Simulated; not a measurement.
**BHClF (singlet): PBE, r2SCAN, PBE0, B3LYP, BHLYP, wB97M-V, B2PLYP, RPA-PBE over displaced geometries, cc-pVDZ**

Aim: run BHClF (singlet) with these functionals over displaced geometries, and hold them against the top wave-function level at the same points.

Method: cc-pVDZ, all electrons in the functionals, frozen cores in the correlation of double hybrids and RPA; program: unnamed code, Gaussian basis.

To be run: PBE, r2SCAN, PBE0, B3LYP, BHLYP, wB97M-V, B2PLYP, RPA-PBE, at charge 0, singlet; displaced geometry v1; displaced geometry v2 (not every functional at every point).

9 further runs of the same task are left out: 1 for a known fault of the program, 1 that didn't finish, 7 set aside as unsound or not needed. Runs told in other sessions of the task aren't counted.

### Step 1. The system

The geometry is a PBE0/def2-TZVP stationary point (not a proven minimum).

4 atoms, charge 0, spin multiplicity 1.

Atoms are counted from 1 here; the program's logs count them from 0.

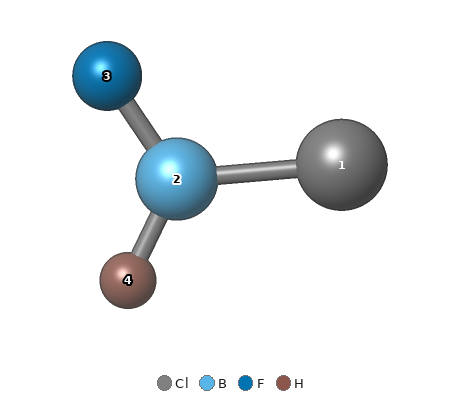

The geometry (colours as in the key); atoms are numbered from 1 in the order of the file.

No dispersion term is added; wB97M-V holds VV10 nonlocal correlation. B3LYP takes the VWN-RPA correlation.

The geometry shown and the zero of energy belong to the point charge 0, singlet. The yardstick, RCCSDT(Q), and other wave-function levels (R restricted, U unrestricted, valence and pair active spaces) come from earlier runs.

### Step 2. PBE, charge 0, singlet

in.yaml reads:

```yaml
crystal:
  periodic: [false, false, false]
  atoms:
    - {symbol: Cl, position_ang: [0.000000, -0.064271, 1.047363]}
    - {symbol: B, position_ang: [0.000000, 0.556722, -0.580490]}
    - {symbol: F, position_ang: [0.000000, -0.288608, -1.582626]}
    - {symbol: H, position_ang: [0.000000, 1.729234, -0.782892]}
basis:
  gaussian: {orbitals: cc-pVDZ}
hamiltonian: {xc: {name: PBE}}
output: {orbitals: {seedname: orbitals}}
```

Run with:

```sh
$ dft run in.yaml --threads 1 --pin off --events-out ev --progress --plain --max-ram 2393MiB
```

Log:

```text
Functional definition: PBE
  name "PBE"
  cite "Perdew, Burke & Ernzerhof, Phys. Rev. Lett. 77, 3865 (1996) doi:10.1103/PhysRevLett.77.3865"
  parent pbe
  parameter kappa = 0.804
  parameter beta = 0.06672455060314922
  exchange = pbe_x(kappa = kappa, mu = beta*pi^2/3)
  correlation = pbe_c(beta = beta)
612 factors; their error is unknown
mean field evaluation 1: about -15924.6604 eV, gradient 2.4e1 eV
mean field evaluation 2: about -15922.9332 eV, gradient 4.2e1 eV
mean field evaluation 4: about -15925.8099 eV, gradient 1.5e0 eV
mean field evaluation 8: about -15925.8168 eV, gradient 1.4e-2 eV
mean field -15925.77647949 eV, -585.2614907421 hartree, gradient 8.8e-5 eV, S^2 0.000000; 0 other end points of the search recorded, 0 dependent functions left out
reference -15925.77650296 eV, -585.2614916046 hartree; 16, 16 occupied and 35, 35 virtual orbitals, 612 factors
Total energy: -15925.77650296 eV, -585.2614916046 hartree
```

It took 0.72 s on 1 thread of Arm Neoverse V1, shared host.

### Step 3. PBE, displaced geometry v1

in.yaml reads:

```yaml
crystal:
  periodic: [false, false, false]
  atoms:
    - {symbol: Cl, position_ang: [-0.012529, -0.073714, 1.064961]}
    - {symbol: B, position_ang: [-0.013362, 0.531136, -0.574046]}
    - {symbol: F, position_ang: [0.034602, -0.254884, -1.618795]}
    - {symbol: H, position_ang: [-0.068175, 1.700144, -0.789258]}
basis:
  gaussian: {orbitals: cc-pVDZ}
hamiltonian: {xc: {name: PBE}}
output: {orbitals: {seedname: orbitals}}
```

The command is unchanged.

Log:

```text
Functional definition: PBE
  name "PBE"
  cite "Perdew, Burke & Ernzerhof, Phys. Rev. Lett. 77, 3865 (1996) doi:10.1103/PhysRevLett.77.3865"
  parent pbe
  parameter kappa = 0.804
  parameter beta = 0.06672455060314922
  exchange = pbe_x(kappa = kappa, mu = beta*pi^2/3)
  correlation = pbe_c(beta = beta)
612 factors; their error is unknown
mean field evaluation 1: about -15924.6297 eV, gradient 2.4e1 eV
mean field evaluation 2: about -15922.9067 eV, gradient 4.2e1 eV
mean field evaluation 4: about -15925.7871 eV, gradient 1.5e0 eV
mean field evaluation 8: about -15925.7946 eV, gradient 1.4e-2 eV
mean field evaluation 16: about -15925.7543 eV, gradient 2.1e-5 eV
mean field -15925.75432406 eV, -585.2606765452 hartree, gradient 2.1e-5 eV, S^2 0.000000; 0 other end points of the search recorded, 0 dependent functions left out
reference -15925.75434766 eV, -585.2606774127 hartree; 16, 16 occupied and 35, 35 virtual orbitals, 612 factors
Total energy: -15925.75434766 eV, -585.2606774127 hartree
```

Wall time 0.75 s (1 thread of Arm Neoverse V1, shared host).

From charge 0, singlet: +0.022 eV.

### Step 4. PBE, displaced geometry v2

in.yaml reads:

```yaml
crystal:
  periodic: [false, false, false]
  atoms:
    - {symbol: Cl, position_ang: [0.052276, -0.057536, 1.044164]}
    - {symbol: B, position_ang: [-0.112599, 0.571831, -0.572095]}
    - {symbol: F, position_ang: [-0.035978, -0.305923, -1.582411]}
    - {symbol: H, position_ang: [0.047130, 1.656650, -0.764463]}
basis:
  gaussian: {orbitals: cc-pVDZ}
hamiltonian: {xc: {name: PBE}}
output: {orbitals: {seedname: orbitals}}
```

Launched as before.

Log:

```text
Functional definition: PBE
  name "PBE"
  cite "Perdew, Burke & Ernzerhof, Phys. Rev. Lett. 77, 3865 (1996) doi:10.1103/PhysRevLett.77.3865"
  parent pbe
  parameter kappa = 0.804
  parameter beta = 0.06672455060314922
  exchange = pbe_x(kappa = kappa, mu = beta*pi^2/3)
  correlation = pbe_c(beta = beta)
612 factors; their error is unknown
mean field evaluation 1: about -15924.3746 eV, gradient 2.4e1 eV
mean field evaluation 2: about -15922.5023 eV, gradient 4.3e1 eV
mean field evaluation 4: about -15925.6023 eV, gradient 1.7e0 eV
mean field evaluation 8: about -15925.6105 eV, gradient 1.6e-2 eV
mean field evaluation 16: about -15925.5703 eV, gradient 2.4e-5 eV
mean field -15925.57028069 eV, -585.2539130762 hartree, gradient 2.4e-5 eV, S^2 0.000000; 0 other end points of the search recorded, 0 dependent functions left out
reference -15925.57030402 eV, -585.2539139333 hartree; 16, 16 occupied and 35, 35 virtual orbitals, 612 factors
Total energy: -15925.57030402 eV, -585.2539139333 hartree
```

Wall time 0.75 s (1 thread of Arm Neoverse V1, shared host).

From charge 0, singlet: +0.206 eV.

### Step 5. r2SCAN, charge 0, singlet

in.yaml reads:

```yaml
crystal:
  periodic: [false, false, false]
  atoms:
    - {symbol: Cl, position_ang: [0.000000, -0.064271, 1.047363]}
    - {symbol: B, position_ang: [0.000000, 0.556722, -0.580490]}
    - {symbol: F, position_ang: [0.000000, -0.288608, -1.582626]}
    - {symbol: H, position_ang: [0.000000, 1.729234, -0.782892]}
basis:
  gaussian: {orbitals: cc-pVDZ}
hamiltonian: {xc: {name: r2SCAN}}
```

The command is unchanged.

Log:

```text
Functional definition: r2SCAN
  name "r2SCAN"
  cite "Furness, Kaplan, Ning, Perdew & Sun, J. Phys. Chem. Lett. 11, 8208 (2020) doi:10.1021/acs.jpclett.0c02405"
  cite "Furness, Kaplan, Ning, Perdew & Sun, J. Phys. Chem. Lett. 11, 9248 (2020) doi:10.1021/acs.jpclett.0c03077"
  parent r2scan
  parameter k0 = 0.174
  parameter k1 = 0.065
  parameter a1 = 4.9479
  exchange = r2scan_x(k0 = k0, k1 = k1, a1 = a1)
  correlation = r2scan_c
612 factors; their error is unknown
mean field evaluation 1: about -15931.4227 eV, gradient 2.3e1 eV
mean field evaluation 2: about -15930.3127 eV, gradient 3.6e1 eV
mean field evaluation 4: about -15932.3367 eV, gradient 9.8e-1 eV
mean field evaluation 8: about -15932.3022 eV, gradient 1.3e-2 eV
mean field -15932.30218240 eV, -585.5013059011 hartree, gradient 1.9e-5 eV, S^2 0.000000; 0 other end points of the search recorded, 0 dependent functions left out
reference -15932.30218871 eV, -585.5013061328 hartree; 16, 16 occupied and 35, 35 virtual orbitals, 612 factors
Total energy: -15932.30218871 eV, -585.5013061328 hartree
```

It took 1.9 s on 1 thread of Arm Neoverse V1, shared host.

### Step 6. r2SCAN, displaced geometry v1

in.yaml reads:

```yaml
crystal:
  periodic: [false, false, false]
  atoms:
    - {symbol: Cl, position_ang: [-0.012529, -0.073714, 1.064961]}
    - {symbol: B, position_ang: [-0.013362, 0.531136, -0.574046]}
    - {symbol: F, position_ang: [0.034602, -0.254884, -1.618795]}
    - {symbol: H, position_ang: [-0.068175, 1.700144, -0.789258]}
basis:
  gaussian: {orbitals: cc-pVDZ}
hamiltonian: {xc: {name: r2SCAN}}
output: {forces: true}
```

Launched as before.

Log (excerpt; [...] marks lines left out):

```text
Functional definition: r2SCAN
  name "r2SCAN"
  cite "Furness, Kaplan, Ning, Perdew & Sun, J. Phys. Chem. Lett. 11, 8208 (2020) doi:10.1021/acs.jpclett.0c02405"
  cite "Furness, Kaplan, Ning, Perdew & Sun, J. Phys. Chem. Lett. 11, 9248 (2020) doi:10.1021/acs.jpclett.0c03077"
  parent r2scan
[...]
612 factors; their error is unknown
[...]
mean field -15932.27797674 eV, -585.5004163594 hartree, gradient 2.3e-5 eV, S^2 0.000000; 0 other end points of the search recorded, 0 dependent functions left out
[...]
reference -15932.27798305 eV, -585.5004165912 hartree; 16, 16 occupied and 35, 35 virtual orbitals, 612 factors
Total energy: -15932.27798305 eV, -585.5004165912 hartree
Atom 0 at    -0.012529    -0.073714     1.064961 Å, force     0.020958    -0.254649     0.037039 eV/Å
Atom 1 at    -0.013362     0.531136    -0.574046 Å, force    -0.078213     0.836795     0.226644 eV/Å
Atom 2 at     0.034602    -0.254884    -1.618795 Å, force     0.060528    -0.931886    -0.415133 eV/Å
Atom 3 at    -0.068175     1.700144    -0.789258 Å, force    -0.003273     0.349739     0.151451 eV/Å
Dipole moment:    -0.002762     0.104802    -0.024133 e Å
```

It took 2.2 s on 1 thread of Arm Neoverse V1, shared host.

From charge 0, singlet: +0.024 eV.

### Step 7. r2SCAN, displaced geometry v2

in.yaml reads:

```yaml
crystal:
  periodic: [false, false, false]
  atoms:
    - {symbol: Cl, position_ang: [0.052276, -0.057536, 1.044164]}
    - {symbol: B, position_ang: [-0.112599, 0.571831, -0.572095]}
    - {symbol: F, position_ang: [-0.035978, -0.305923, -1.582411]}
    - {symbol: H, position_ang: [0.047130, 1.656650, -0.764463]}
basis:
  gaussian: {orbitals: cc-pVDZ}
hamiltonian: {xc: {name: r2SCAN}}
```

Same command.

Log:

```text
Functional definition: r2SCAN
  name "r2SCAN"
  cite "Furness, Kaplan, Ning, Perdew & Sun, J. Phys. Chem. Lett. 11, 8208 (2020) doi:10.1021/acs.jpclett.0c02405"
  cite "Furness, Kaplan, Ning, Perdew & Sun, J. Phys. Chem. Lett. 11, 9248 (2020) doi:10.1021/acs.jpclett.0c03077"
  parent r2scan
  parameter k0 = 0.174
  parameter k1 = 0.065
  parameter a1 = 4.9479
  exchange = r2scan_x(k0 = k0, k1 = k1, a1 = a1)
  correlation = r2scan_c
612 factors; their error is unknown
mean field evaluation 1: about -15931.1572 eV, gradient 2.3e1 eV
mean field evaluation 2: about -15929.9436 eV, gradient 3.7e1 eV
mean field evaluation 4: about -15932.1321 eV, gradient 1.2e0 eV
mean field evaluation 8: about -15932.0991 eV, gradient 1.3e-2 eV
mean field -15932.09907544 eV, -585.4938418577 hartree, gradient 1.9e-5 eV, S^2 0.000000; 0 other end points of the search recorded, 0 dependent functions left out
reference -15932.09908172 eV, -585.4938420886 hartree; 16, 16 occupied and 35, 35 virtual orbitals, 612 factors
Total energy: -15932.09908172 eV, -585.4938420886 hartree
```

Run time: 1.8 s. Hardware: 1 thread of Arm Neoverse V1, shared host.

From charge 0, singlet: +0.203 eV.

### Step 8. PBE0, charge 0, singlet

in.yaml reads:

```yaml
crystal:
  periodic: [false, false, false]
  atoms:
    - {symbol: Cl, position_ang: [0.000000, -0.064271, 1.047363]}
    - {symbol: B, position_ang: [0.000000, 0.556722, -0.580490]}
    - {symbol: F, position_ang: [0.000000, -0.288608, -1.582626]}
    - {symbol: H, position_ang: [0.000000, 1.729234, -0.782892]}
basis:
  gaussian: {orbitals: cc-pVDZ}
hamiltonian: {xc: {name: PBE0}}
output: {orbitals: {seedname: orbitals}}
```

Same command.

Log:

```text
Functional definition: PBE0
  name "PBE0"
  cite "Adamo & Barone, J. Chem. Phys. 110, 6158 (1999) doi:10.1063/1.478522"
  cite "Perdew, Burke & Ernzerhof, Phys. Rev. Lett. 77, 3865 (1996) doi:10.1103/PhysRevLett.77.3865"
  parent pbe
  parameter a = 0.25
  parameter kappa = 0.804
  parameter beta = 0.06672455060314922
  exchange = (1 - a)*pbe_x(kappa = kappa, mu = beta*pi^2/3) + a*exact_x
  correlation = pbe_c(beta = beta)
496 factors; integrals over basis functions are off by at most 1.1e-3 eV
mean field evaluation 1: about -15926.3028 eV, gradient 2.2e1 eV
mean field evaluation 2: about -15925.6846 eV, gradient 3.1e1 eV
mean field evaluation 4: about -15927.0483 eV, gradient 4.7e-1 eV
mean field evaluation 8: about -15927.0491 eV, gradient 2.5e-2 eV
mean field -15927.04912547 eV, -585.3082596193 hartree, gradient 2.2e-5 eV, S^2 0.000000; 0 other end points of the search recorded, 0 dependent functions left out
reference -15927.04914282 eV, -585.3082602571 hartree; 16, 16 occupied and 35, 35 virtual orbitals, 496 factors
Total energy: -15927.04914282 eV, -585.3082602571 hartree
```

Run time: 0.87 s. Hardware: 1 thread of Arm Neoverse V1, shared host.

### Step 9. PBE0, displaced geometry v1

in.yaml reads:

```yaml
crystal:
  periodic: [false, false, false]
  atoms:
    - {symbol: Cl, position_ang: [-0.012529, -0.073714, 1.064961]}
    - {symbol: B, position_ang: [-0.013362, 0.531136, -0.574046]}
    - {symbol: F, position_ang: [0.034602, -0.254884, -1.618795]}
    - {symbol: H, position_ang: [-0.068175, 1.700144, -0.789258]}
basis:
  gaussian: {orbitals: cc-pVDZ}
hamiltonian: {xc: {name: PBE0}}
output: {forces: true, orbitals: {seedname: orbitals}}
```

Same command.

Log (excerpt; [...] marks lines left out):

```text
Functional definition: PBE0
  name "PBE0"
  cite "Adamo & Barone, J. Chem. Phys. 110, 6158 (1999) doi:10.1063/1.478522"
  cite "Perdew, Burke & Ernzerhof, Phys. Rev. Lett. 77, 3865 (1996) doi:10.1103/PhysRevLett.77.3865"
  parent pbe
[...]
496 factors; integrals over basis functions are off by at most 1.1e-3 eV
[...]
mean field -15927.02497701 eV, -585.3073721799 hartree, gradient 2.2e-5 eV, S^2 0.000000; 0 other end points of the search recorded, 0 dependent functions left out
[...]
reference -15927.02499446 eV, -585.3073728212 hartree; 16, 16 occupied and 35, 35 virtual orbitals, 496 factors
Total energy: -15927.02499446 eV, -585.3073728212 hartree
Atom 0 at    -0.012529    -0.073714     1.064961 Å, force     0.020740    -0.202229    -0.096433 eV/Å
Atom 1 at    -0.013362     0.531136    -0.574046 Å, force    -0.070699     0.661146     0.221805 eV/Å
Atom 2 at     0.034602    -0.254884    -1.618795 Å, force     0.053688    -0.818180    -0.273272 eV/Å
Atom 3 at    -0.068175     1.700144    -0.789258 Å, force    -0.003729     0.359263     0.147900 eV/Å
Dipole moment:    -0.003235     0.113577    -0.016963 e Å
```

Wall time 1.1 s (1 thread of Arm Neoverse V1, shared host).

From charge 0, singlet: +0.024 eV.

### Step 10. PBE0, displaced geometry v2

in.yaml reads:

```yaml
crystal:
  periodic: [false, false, false]
  atoms:
    - {symbol: Cl, position_ang: [0.052276, -0.057536, 1.044164]}
    - {symbol: B, position_ang: [-0.112599, 0.571831, -0.572095]}
    - {symbol: F, position_ang: [-0.035978, -0.305923, -1.582411]}
    - {symbol: H, position_ang: [0.047130, 1.656650, -0.764463]}
basis:
  gaussian: {orbitals: cc-pVDZ}
hamiltonian: {xc: {name: PBE0}}
output: {orbitals: {seedname: orbitals}}
```

Launched as before.

Log:

```text
Functional definition: PBE0
  name "PBE0"
  cite "Adamo & Barone, J. Chem. Phys. 110, 6158 (1999) doi:10.1063/1.478522"
  cite "Perdew, Burke & Ernzerhof, Phys. Rev. Lett. 77, 3865 (1996) doi:10.1103/PhysRevLett.77.3865"
  parent pbe
  parameter a = 0.25
  parameter kappa = 0.804
  parameter beta = 0.06672455060314922
  exchange = (1 - a)*pbe_x(kappa = kappa, mu = beta*pi^2/3) + a*exact_x
  correlation = pbe_c(beta = beta)
496 factors; integrals over basis functions are off by at most 8.6e-4 eV
mean field evaluation 1: about -15926.0607 eV, gradient 2.2e1 eV
mean field evaluation 2: about -15925.3786 eV, gradient 3.2e1 eV
mean field evaluation 4: about -15926.8391 eV, gradient 5.2e-1 eV
mean field evaluation 8: about -15926.8387 eV, gradient 4.3e-2 eV
mean field -15926.83875394 eV, -585.3005286084 hartree, gradient 2.3e-5 eV, S^2 0.000000; 0 other end points of the search recorded, 0 dependent functions left out
reference -15926.83877119 eV, -585.3005292421 hartree; 16, 16 occupied and 35, 35 virtual orbitals, 496 factors
Total energy: -15926.83877119 eV, -585.3005292421 hartree
```

Run time: 0.87 s. Hardware: 1 thread of Arm Neoverse V1, shared host.

From charge 0, singlet: +0.210 eV.

### Step 11. B3LYP, charge 0, singlet

in.yaml reads:

```yaml
crystal:
  periodic: [false, false, false]
  atoms:
    - {symbol: Cl, position_ang: [0.000000, -0.064271, 1.047363]}
    - {symbol: B, position_ang: [0.000000, 0.556722, -0.580490]}
    - {symbol: F, position_ang: [0.000000, -0.288608, -1.582626]}
    - {symbol: H, position_ang: [0.000000, 1.729234, -0.782892]}
basis:
  gaussian: {orbitals: cc-pVDZ}
hamiltonian: {xc: {name: B3LYP}}
```

The command is unchanged.

Log (excerpt; [...] marks lines left out):

```text
Functional definition: B3LYP
  name "B3LYP"
  cite "Stephens, Devlin, Chabalowski & Frisch, J. Phys. Chem. 98, 11623 (1994) doi:10.1021/j100096a001"
  cite "Becke, Phys. Rev. A 38, 3098 (1988) doi:10.1103/PhysRevA.38.3098"
  cite "Lee, Yang & Parr, Phys. Rev. B 37, 785 (1988) doi:10.1103/PhysRevB.37.785"
  cite "Vosko, Wilk & Nusair, Can. J. Phys. 58, 1200 (1980) doi:10.1139/p80-159"
[...]
496 factors; integrals over basis functions are off by at most 1.1e-3 eV
[...]
mean field -15935.21203578 eV, -585.6082410404 hartree, gradient 3.3e-5 eV, S^2 0.000000; 0 other end points of the search recorded, 0 dependent functions left out
reference -15935.21220789 eV, -585.6082473651 hartree; 16, 16 occupied and 35, 35 virtual orbitals, 496 factors
Total energy: -15935.21220789 eV, -585.6082473651 hartree
```

It took 0.9 s on 1 thread of Arm Neoverse V1, shared host.

### Step 12. B3LYP, displaced geometry v1

in.yaml reads:

```yaml
crystal:
  periodic: [false, false, false]
  atoms:
    - {symbol: Cl, position_ang: [-0.012529, -0.073714, 1.064961]}
    - {symbol: B, position_ang: [-0.013362, 0.531136, -0.574046]}
    - {symbol: F, position_ang: [0.034602, -0.254884, -1.618795]}
    - {symbol: H, position_ang: [-0.068175, 1.700144, -0.789258]}
basis:
  gaussian: {orbitals: cc-pVDZ}
hamiltonian: {xc: {name: B3LYP}}
```

Launched as before.

Log (excerpt; [...] marks lines left out):

```text
Functional definition: B3LYP
  name "B3LYP"
  cite "Stephens, Devlin, Chabalowski & Frisch, J. Phys. Chem. 98, 11623 (1994) doi:10.1021/j100096a001"
  cite "Becke, Phys. Rev. A 38, 3098 (1988) doi:10.1103/PhysRevA.38.3098"
  cite "Lee, Yang & Parr, Phys. Rev. B 37, 785 (1988) doi:10.1103/PhysRevB.37.785"
  cite "Vosko, Wilk & Nusair, Can. J. Phys. 58, 1200 (1980) doi:10.1139/p80-159"
[...]
496 factors; integrals over basis functions are off by at most 1.1e-3 eV
[...]
mean field -15935.19056074 eV, -585.6074518470 hartree, gradient 3.4e-5 eV, S^2 0.000000; 0 other end points of the search recorded, 0 dependent functions left out
reference -15935.19073368 eV, -585.6074582024 hartree; 16, 16 occupied and 35, 35 virtual orbitals, 496 factors
Total energy: -15935.19073368 eV, -585.6074582024 hartree
```

Run time: 0.9 s. Hardware: 1 thread of Arm Neoverse V1, shared host.

From charge 0, singlet: +0.021 eV.

### Step 13. B3LYP, displaced geometry v2

in.yaml reads:

```yaml
crystal:
  periodic: [false, false, false]
  atoms:
    - {symbol: Cl, position_ang: [0.052276, -0.057536, 1.044164]}
    - {symbol: B, position_ang: [-0.112599, 0.571831, -0.572095]}
    - {symbol: F, position_ang: [-0.035978, -0.305923, -1.582411]}
    - {symbol: H, position_ang: [0.047130, 1.656650, -0.764463]}
basis:
  gaussian: {orbitals: cc-pVDZ}
hamiltonian: {xc: {name: B3LYP}}
```

Launched as before.

Log (excerpt; [...] marks lines left out):

```text
Functional definition: B3LYP
  name "B3LYP"
  cite "Stephens, Devlin, Chabalowski & Frisch, J. Phys. Chem. 98, 11623 (1994) doi:10.1021/j100096a001"
  cite "Becke, Phys. Rev. A 38, 3098 (1988) doi:10.1103/PhysRevA.38.3098"
  cite "Lee, Yang & Parr, Phys. Rev. B 37, 785 (1988) doi:10.1103/PhysRevB.37.785"
  cite "Vosko, Wilk & Nusair, Can. J. Phys. 58, 1200 (1980) doi:10.1139/p80-159"
[...]
496 factors; integrals over basis functions are off by at most 8.6e-4 eV
[...]
mean field -15935.00878525 eV, -585.6007717212 hartree, gradient 3.8e-5 eV, S^2 0.000000; 0 other end points of the search recorded, 0 dependent functions left out
reference -15935.00895567 eV, -585.6007779837 hartree; 16, 16 occupied and 35, 35 virtual orbitals, 496 factors
Total energy: -15935.00895567 eV, -585.6007779837 hartree
```

Wall time 0.87 s (1 thread of Arm Neoverse V1, shared host).

From charge 0, singlet: +0.203 eV.

### Step 14. BHLYP, charge 0, singlet

in.yaml reads:

```yaml
crystal:
  periodic: [false, false, false]
  atoms:
    - {symbol: Cl, position_ang: [0.000000, -0.064271, 1.047363]}
    - {symbol: B, position_ang: [0.000000, 0.556722, -0.580490]}
    - {symbol: F, position_ang: [0.000000, -0.288608, -1.582626]}
    - {symbol: H, position_ang: [0.000000, 1.729234, -0.782892]}
basis:
  gaussian: {orbitals: cc-pVDZ}
hamiltonian: {xc: {name: BHLYP}}
```

The command is unchanged.

Log:

```text
Functional definition: BHLYP
  name "BHLYP"
  cite "Becke, J. Chem. Phys. 98, 1372 (1993) doi:10.1063/1.464304"
  cite "Becke, Phys. Rev. A 38, 3098 (1988) doi:10.1103/PhysRevA.38.3098"
  cite "Lee, Yang & Parr, Phys. Rev. B 37, 785 (1988) doi:10.1103/PhysRevB.37.785"
  parameter a = 0.5
  exchange = (1 - a)*b88_x + a*exact_x
  correlation = lyp_c
496 factors; integrals over basis functions are off by at most 1.1e-3 eV
mean field evaluation 1: about -15932.6372 eV, gradient 2.3e1 eV
mean field evaluation 2: about -15932.5894 eV, gradient 2.5e1 eV
mean field evaluation 4: about -15933.4917 eV, gradient 5.5e-1 eV
mean field evaluation 8: about -15933.4935 eV, gradient 2.6e-3 eV
mean field -15933.49351169 eV, -585.5450864447 hartree, gradient 3.3e-5 eV, S^2 0.000000; 0 other end points of the search recorded, 0 dependent functions left out
reference -15933.49362784 eV, -585.5450907131 hartree; 16, 16 occupied and 35, 35 virtual orbitals, 496 factors
Total energy: -15933.49362784 eV, -585.5450907131 hartree
```

Run time: 0.84 s. Hardware: 1 thread of Arm Neoverse V1, shared host.

(Continued in part 2 of 2.)
